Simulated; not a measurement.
# Bands of BeS along high-symmetry lines

BeS (space group F4̄3m, No. 216); a = 4.850 Å. These bands were computed with PBEsol (a plane-wave cutoff of 420 eV and 10 × 10 × 10 k-points). Zero is the top of the valence band.

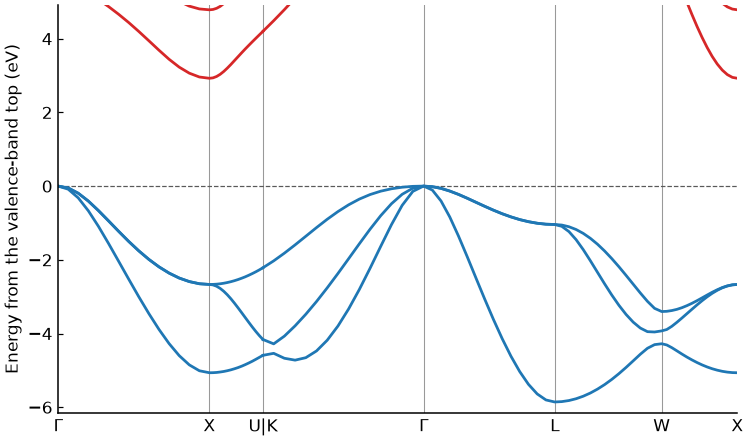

**Where on the path does the valence band peak?** At Γ.

**Where does the lowest empty state lie?** At X.

**Is the gap on this path direct, and how large is it?** Indirect, 2.92 eV; the smallest vertical gap is 5.53 eV.

PBEsol as a rule gives too small a gap, so the measured one is probably larger.

Run time: 1.6 s on 4 threads of AMD EPYC 7B13 (Zen 3), shared host (SCF, bands and DOS, PBEsol, BeS, 2 atoms, k-mesh 10×10×10, cutoff 420 eV, dense mesh 18×18×18).
